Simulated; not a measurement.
# ZnRe: a listed cell, distorted in several ways

Aim: see how energy, forces, stress and gap of ZnRe answer to random distortions, further strains and shifts. Nothing is relaxed unless a step says so.

Program: an electronic-structure code. Level of theory: DFT PBEsol, scalar-relativistic, plane waves, PAW. These are calculated values, not measurements.

### 1 The structure to begin with

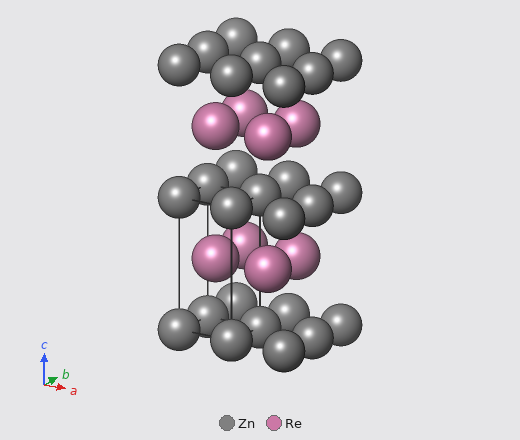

Start, viewed slightly off an axis; zinc grey, rhenium pink. 2×2×2 cells are drawn. Atoms on the faces are drawn again on the opposite ones.

Coordinates:

```xyz
2
Lattice="2.7482 0.0000 0.0000 -1.3741 2.3800 0.0000 0.0000 0.0000 4.4941" Properties=species:S:1:pos:R:3 pbc="T T T"
Zn    0.0000    0.0000    0.0000
Re    0.0000    1.5867    2.2470
```

The structure comes from the Materials Project (structure only).

### 2 A random distortion, cell strained

The change: strain xx, yy, zz, yz, xz, xy = -0.4, -0.6, -0.7, -0.4, +0.5, -0.5 %; atoms moved by 0.06 Å root mean square, at most 0.06 Å.

input.yaml reads:

```yaml
crystal:
  lattice:
    - [2.7380499358, -0.0133838233, 0.0137410917]
    - [-1.3806156989, 2.3719150451, -0.0157956467]
    - [0.02247033, -0.0168527475, 4.4636411732]
  atoms:
    - { symbol: Zn, position: [0.0119739832, -0.0013193128, -0.010865439] }
    - { symbol: Re, position: [0.3213593468, 0.6679859828, 0.510865439] }
basis:
  ecutwfc: 420
kpoints:
  mp_grid: { grid: [16, 16, 8] }
hamiltonian:
  xc: pbesol
scf:
  occupations: { method: gaussian, width: 0.1 }
output:
  forces: true
  stress: true
  eigenvalues: true
  populations: true
```

On the command line:

```console
dft run input.yaml --threads 1 --pin off --max-ram 1331MiB --backend cpu --events-out ev --progress --plain --runs-dir out
```

The program printed, shortened:

```text
Warning: RAYON_NUM_THREADS=1 ignored (pool sized by the plan → 1); use --threads N
[...]
Pseudopotentials: kind: paw
Pseudopotential: Zn, paw, valence charge 12, recommended cutoff 420 eV (normal), Zn.paw
Pseudopotential: Re, paw, valence charge 15, recommended cutoff 420 eV (normal), Re.paw
Functional definition: PBEsol
[...]
Crystal: 2 atoms, lattice volume = 28.905 Å³
Basis set: ecut = 420 eV, 567 PW (Γ), exchange–correlation on 40×40×60 points (8 copies of the dense FFT grid, shifted against one another)
Bands: 18, of which v1, the nominal top of the filled ones, is band 14 counted from 1 (13 counted from 0)
Symmetry: 1 space group operations
Space group: P1 (ITA 1), of the structure as read, at distance tolerance 3.1e-5 Å
k-points: 1028 of 2048 (time reversal used)
[...]
SCF iter   1: F=—  HF=-14017.619000 eV  |F-HF|=—  |Δ(HF+E_count)|=         —  Δρ=7.92e-3  dr2=3.34e-2  ethr=1.77e-3  ⟨swp⟩=5.0  Hψ=90132  notcnv=0
[...]
SCF iter   6: F=-14017.611592 eV  HF=-14017.611592 eV  |F-HF|=6.68e-8  |Δ(HF+E_count)|=   7.83e-8  Δρ=1.42e-5  dr2=8.99e-8  ethr=3.70e-10  ⟨swp⟩=4.1  Hψ=82597  notcnv=0
[...]
SCF converged after 6 iterations
Free energy (F): -14017.611592 eV
[...]
E sigma→0 (E₀):  -14017.608474 eV
Entropy (-TS):   -0.006236 eV (-3.118 meV/atom)
Fermi energy:    17.880213 eV
[...]
--- Forces (eV/Å), atoms counted from 1 ---
  atom   1  Zn    -0.14305933     0.03326785     0.95657211
  atom   2  Re     0.14305680    -0.03326721    -0.95647789
[...]
--- Stress (GPa, compression-positive) ---
       -5.095434       0.204826      -1.218238
        0.204826      -4.644496       0.703877
       -1.218238       0.703876      -4.558705
  P = ⅓ Tr σ = -4.7662 GPa (-47.662 kbar)
--- Band table (eV; the first three rows and the last of 1028) ---
  k-point 0: bands = ["-62.1324", "-24.1571", "-23.4523", "-23.4354", "7.4814", "9.9155", "10.5725", "10.6095", "10.9532", "10.9919", "12.8418", "16.3526", "16.5325", "16.7446", "19.6375", "19.6889", "22.7668", "31.8689"]
[...]
--- Löwdin populations: 2 sites ---
  site symbol       q [e]
     0     Zn     11.0778
     1     Re     15.3307
  spilling = 0.021905 (of n_electrons = 27.000000)
```

Run time: 2.9 min. Hardware: 1 thread of an x86-64 CPU, shared host; peak memory 0.82 GiB.

By site:

| atom | Löwdin electrons |
| --- | --- |
| Zn1 | 11.08 |
| Re2 | 15.33 |

The Löwdin counts miss 0.59 of the 27 electrons, which the atomic orbitals do not span, so they are no charges.

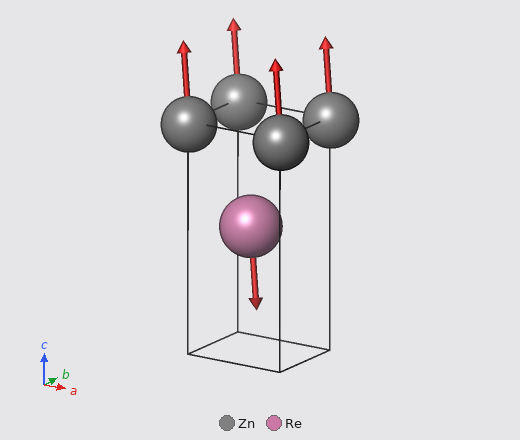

The distorted cell with the forces as red arrows; the longest stands for 0.97 eV/Å.

### 3 A change within the space group

Against the listed cell: strain xx, yy, zz, yz, xz, xy = +1.9, +1.9, +7.9, +0.0, +0.0, +0.0 %.

input.yaml reads:

```yaml
crystal:
  lattice:
    - [2.7992527583, 0.0, 0.0]
    - [-1.3996263791, 2.4242240003, 0.0]
    - [0.0, 0.0, 4.8471647656]
  atoms:
    - { symbol: Zn, position: [0.0, 0.0, 0.0] }
    - { symbol: Re, position: [0.33333333, 0.66666667, 0.5] }
basis:
  ecutwfc: 420
kpoints:
  mp_grid: { grid: [18, 18, 10] }
hamiltonian:
  xc: pbesol
scf:
  occupations: { method: gaussian, width: 0.1 }
output:
  forces: true
  stress: true
  eigenvalues: true
  write_density: true
  write_potential: true
  elf: true
  volumetric_format: npy
```

On the command line:

```console
dft run input.yaml --threads 1 --pin off --max-ram 1331MiB --backend cpu --events-out ev --progress --plain --runs-dir out
```

The program printed, shortened:

```text
Warning: RAYON_NUM_THREADS=1 ignored (pool sized by the plan → 1); use --threads N
[...]
[... 4 set-up lines as earlier in the session ...]
[...]
Crystal: 2 atoms, lattice volume = 32.893 Å³
Basis set: ecut = 420 eV, 665 PW (Γ), exchange–correlation on 40×40×72 points (8 copies of the dense FFT grid, shifted against one another)
Bands: 18, of which v1, the nominal top of the filled ones, is band 14 counted from 1 (13 counted from 0)
Symmetry: 12 space group operations
Space group: P-6m2 (ITA 187), of the structure as read, at distance tolerance 3.2e-5 Å
k-points: 222 of 3240 (time reversal used)
[...]
SCF iter   1: F=—  HF=-14017.227342 eV  |F-HF|=—  |Δ(HF+E_count)|=         —  Δρ=7.01e-3  dr2=2.45e-2  ethr=1.77e-3  ⟨swp⟩=5.0  Hψ=18837  notcnv=0
[...]
SCF iter   7: F=-14017.222395 eV  HF=-14017.222395 eV  |F-HF|=7.57e-9  |Δ(HF+E_count)|=   2.20e-7  Δρ=5.59e-6  dr2=1.37e-8  ethr=3.70e-10  ⟨swp⟩=9.5  Hψ=28237  notcnv=0
[...]
SCF converged after 7 iterations
Free energy (F): -14017.222395 eV
[...]
E sigma→0 (E₀):  -14017.219352 eV
Entropy (-TS):   -0.006087 eV (-3.043 meV/atom)
Fermi energy:    15.219914 eV
[...]
--- Forces (eV/Å), atoms counted from 1 ---
  atom   1  Zn     0.00000000     0.00000000     0.00000000
  atom   2  Re     0.00000000     0.00000000    -0.00000000
[...]
--- Stress (GPa, compression-positive) ---
      -22.626841       0.000000      -0.000000
        0.000000     -22.626841      -0.000000
       -0.000000      -0.000000     -28.493687
  P = ⅓ Tr σ = -24.5825 GPa (-245.825 kbar)
--- Band table (eV; the first three rows and the last of 222) ---
  k-point 0: bands = ["-64.8729", "-26.8237", "-26.2390", "-26.2390", "5.7780", "7.7195", "8.1997", "8.1997", "8.5873", "8.5873", "10.3078", "13.4770", "14.1584", "14.1584", "16.8713", "16.8713", "18.3332", "29.3150"]
[...]
```

Run time: 50 s. Hardware: 1 thread of an x86-64 CPU, shared host; peak memory 0.44 GiB.

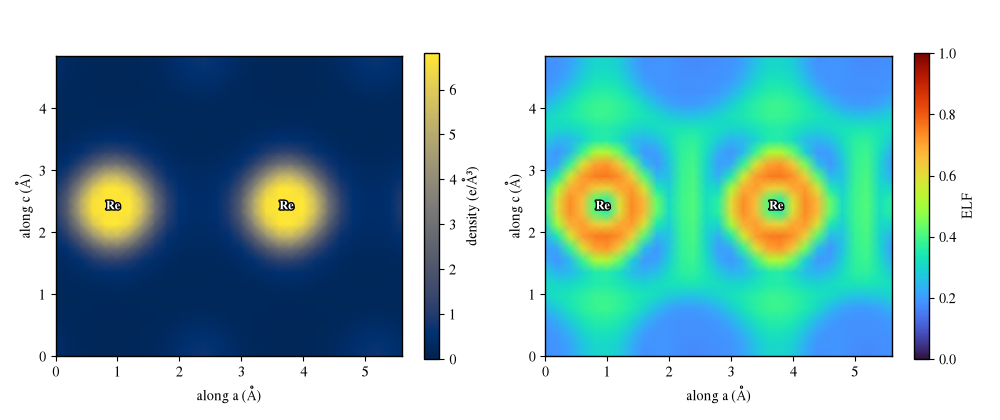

Density (left) and ELF (right) in a lattice plane of the grid's cell (edges 2.80 and 4.85 Å, at 0.667 of the third edge), which holds Re. Only atoms in the plane are labelled. Both are smooth fields of the valence electrons: close to the nuclei they are not physical.

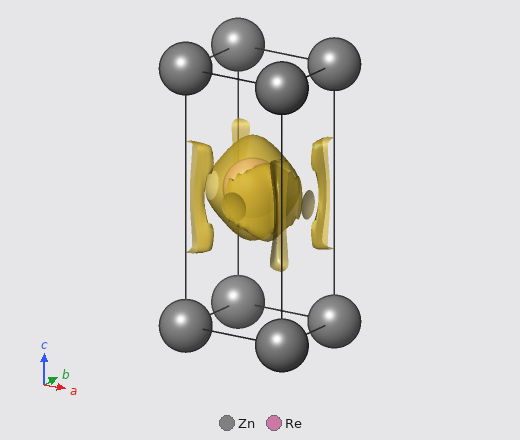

Surface of ELF = 0.42, drawn in one cell.

The highest ELF values outside the cores: 0.48 between the atoms, 1.5 Å from Re.

### 4 A change within a subgroup

What differs from the listed cell: strain xx, yy, zz, yz, xz, xy = -3.0, -1.9, +0.6, +0.0, +0.0, +0.9 %; atoms moved by 0.10 Å root mean square, at most 0.10 Å.

input.yaml reads:

```yaml
crystal:
  lattice:
    - [2.6659916509, 0.0258882168, 0.0]
    - [-1.310575972, 2.3217432799, 0.0]
    - [0.0, 0.0, 4.5188283037]
  atoms:
    - { symbol: Zn, position: [0.0210081659, -0.0210081659, 0.0] }
    - { symbol: Re, position: [0.3123251641, 0.6876748359, 0.5] }
basis:
  ecutwfc: 420
kpoints:
  mp_grid: { grid: [18, 18, 10] }
hamiltonian:
  xc: pbesol
scf:
  occupations: { method: gaussian, width: 0.1 }
output:
  forces: true
  stress: true
  eigenvalues: true
```

On the command line:

```console
dft run input.yaml --threads 1 --pin off --max-ram 1331MiB --backend cpu --events-out ev --progress --plain --runs-dir out
```

The program printed:

```text
Warning: 2 symmetry operations that the atoms keep within the bar at which the run's group was sought (crystal.symmetry.tolerance 1.0e-5, or twice it) were not taken beside the 2 unitary ones that the detection took (of a slab, those that keep its plane). If the more symmetric cell is meant, write the vectors of crystal.lattice to more decimals, or, with the positions in fractional coordinates, give it by lengths and angles (which lays the cell in the standard orientation, to which the deck's other Cartesian keys then refer), with the lengths that are meant to be equal typed equal, the angles likewise, and each angle that the symmetry fixes typed at its exact value (of a frozen-density pass: in the run whose state it reads). The detection then takes those 2 too, where the atoms keep them as a group. The lattice (crystal.lattice as typed, or as saved on a frozen-density pass laid at its state's geometry) misses each of them by more than the tolerance, the farthest off changing a squared length by the fraction 1.3e-5. The run does not impose them: its cell is that one, or, where this deck is also told that its lattice was moved onto its group, that cell laid onto the operations that were taken. If the cell is strained on purpose, what lies past the tolerance is rightly left out.
Warning: RAYON_NUM_THREADS=1 ignored (pool sized by the plan → 1); use --threads N
Engine: dft, x86_64-unknown-linux-gnu
[... 4 set-up lines as earlier in the session ...]
  exchange = pbesol_x
  correlation = pbesol_c
Crystal: 2 atoms, lattice volume = 28.124 Å³
Basis set: ecut = 420 eV, 549 PW (Γ), exchange–correlation on 36×36×64 points (8 copies of the dense FFT grid, shifted against one another)
Bands: 18, of which v1, the nominal top of the filled ones, is band 14 counted from 1 (13 counted from 0)
Symmetry: 2 space group operations
k-points: 984 of 3240 (time reversal used)
Non-local potential: Zn, projectors of the file, l = 0: 2, l = 1: 2, l = 2: 3, l = 3: 1
Non-local potential: Re, projectors of the file, l = 0: 3, l = 1: 2, l = 2: 2, l = 3: 1
PAW form: soft (Blöchl's): semilocal exchange-correlation on the pseudo side does not see the compensation charge
PAW frozen core: Zn, regenerated for the run's functional, and the local potential with it (the file was generated under x = pbe(κ = 0.804, μ = 0.2195149727645171), c = pbe(β = 0.06672455060314922))
PAW frozen core: Re, regenerated for the run's functional, and the local potential with it (the file was generated under x = pbe(κ = 0.804, μ = 0.2195149727645171), c = pbe(β = 0.06672455060314922))
PAW one-centre angular grid: Zn, 590 points (default); XC on 64 Gauss nodes
PAW one-centre angular grid: Re, 590 points (default); XC on 64 Gauss nodes
Initial density: superposition of atomic densities (neutral atoms: chi_scale 0, normalization atom), corrected by the library's trained network
Initial wavefunctions: pseudopotential atomic-orbital guess
Functional: x = pbesol(κ = 0.804, μ = 0.12345679012345678), c = pbesol(β = 0.046)
SCF iter   1: F=—  HF=-14017.615628 eV  |F-HF|=—  |Δ(HF+E_count)|=         —  Δρ=8.98e-3  dr2=4.37e-2  ethr=1.77e-3  ⟨swp⟩=5.0  Hψ=86578  notcnv=0
preconditioner: auto → none  [metal: Δε(μ)=0.001 eV  Ē_g=10.410 eV  σ=0.100 eV  W_gap=0.00  n_scr=6 (ndim 8)  ℏωp=30.5 eV  f_vac=0.000  D(μ)=1.26/eV (n_scr^D=10)  sad-step TF]
SCF iter   2: F=—  HF=-14017.611909 eV  |F-HF|=—  |Δ(HF+E_count)|=   3.72e-3  Δρ=6.18e-3  dr2=3.04e-2  ethr=1.62e-4  ⟨swp⟩=1.0  Hψ=25592  notcnv=0
SCF iter   3: F=—  HF=-14017.607548 eV  |F-HF|=—  |Δ(HF+E_count)|=   4.36e-3  Δρ=4.39e-3  dr2=6.16e-3  ethr=1.13e-4  ⟨swp⟩=2.2  Hψ=28860  notcnv=0
SCF iter   4: F=—  HF=-14017.605325 eV  |F-HF|=—  |Δ(HF+E_count)|=   2.22e-3  Δρ=6.27e-4  dr2=4.75e-5  ethr=2.28e-5  ⟨swp⟩=2.0  Hψ=31199  notcnv=0
SCF iter   5: F=—  HF=-14017.605317 eV  |F-HF|=—  |Δ(HF+E_count)|=   8.08e-6  Δρ=1.13e-4  dr2=1.78e-6  ethr=1.76e-7  ⟨swp⟩=2.0  Hψ=24761  notcnv=0
```

Wall time 92 s (1 thread of an x86-64 CPU, shared host).

It was stopped at the time limit.

### 5 Results

| step | case | energy (meV/atom) | pressure (GPa) | largest force (eV/Å) | gap on the mesh (eV) |
| --- | --- | --- | --- | --- | --- |
| 2 | a random distortion, cell strained | +0.0 | -4.8 | 0.97 | 0.00 |
| 3 | a change within the space group | +194.6* | -24.6 | 0.00 | 0.00 |
| 4 | a change within a subgroup | timeout |  |  |  |

Energies are counted from step 2, with the smearing taken to zero; a star marks another k mesh, which can shift energies by itself, so starred rows don't rank against the others. A gap of 0.00 means none on the mesh at this level.

Among the distorted cells of the listed formula and level the largest force, 0.97 eV/Å, comes in step 2, shared by 2 atoms. The distorted cells of the listed formula and level show no gap on the mesh. The runs treat Re without spin-orbit coupling.
